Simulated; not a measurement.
# BN: electronic free energy of the static lattice less the lowest against volume, fitted and tested on a withheld row

System: BN, 1 B and 1 N in the cell, space group F-43m. From the study “BN (F-43m): phonons against volume”.

Method: DFT LDA, scalar-relativistic, plane waves, PAW; PAW set soft_1. Settings shared by all rows: cutoff 420 eV, 12×12×12 k-mesh, fixed occupations, search for lower states off, PAW set soft 1.

Each row is one run; the cell is scaled evenly and the fractional positions agree within 0.0002.

Results; the value marked ? is withheld (times on 8 threads of Arm Neoverse N1, shared host):

```
volume (Å³/atom)  electronic free energy of the static lattice less the lowest (meV/atom)    time
          5.5626                                                                     5.22  0.42 s
          5.6486                                                                        ?  0.53 s
          5.8206                                                                     0.00  0.41 s
          5.9067                                                                     4.60  0.43 s
          6.0214                                                                    15.07  0.42 s
```

Q: Choose a law, fit it, and give the withheld electronic free energy of the static lattice less the lowest (volume = 5.6486 Å³/atom).

**Law.** Energy against volume follows the Birch–Murnaghan form, which is a polynomial in the Eulerian strain: second order (which fixes B′ at 4), a parabola in t = (V/5.8206)^(−2/3) − 1. In symbols, E = c0 + c1 t + c2 t², with electronic free energy of the static lattice less the lowest in meV/atom.

**Fit.** Least squares on 4 rows gives c0 = -0.0046792, c1 = -318.248 and c2 = 15919.8.

```csv
volume (Å³/atom),t,computed,fit,computed − fit
5.5626,0.030687,5.22,5.221,-0.001
5.8206,0,0.00,-0.005,0.005
5.9067,-0.0097415,4.60,4.606,-0.006
6.0214,-0.022357,15.07,15.068,0.002
```

The slope vanishes at t = 0.009995, so the minimum lies at V = 5.8206 × (1 + t)^(−3/2) = 5.734 Å³/atom. There B = V d²E/dV² = (4/9)(1 + t)² (d²E/dt²) / V = 403 GPa.

**Prediction.** At volume = 5.6486 Å³/atom, t = 0.020198, so the law predicts 0.062 meV/atom. The computed value is 0.01 meV/atom, 0.052 below the prediction. The row lies between fitted rows, so this is an interpolation.

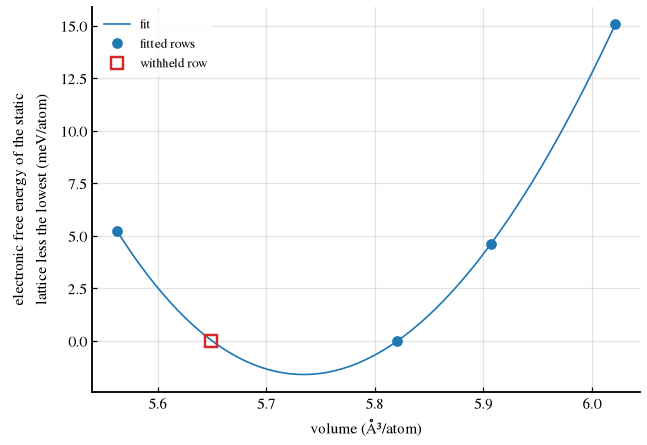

The rows, the fitted law and the withheld row.

[Logs are printed without paths, hosts, clocks, repeated set-up lines and the standing remarks that a program may print on its own settings, such as how far it seeks lower states.]

[Hosts, paths, dates, database ids (printed as entryN), source tags and the programs' standing remarks are cut or masked in the printed files.]

[A step with changed settings may run another functional than the one named; its input shows which.]
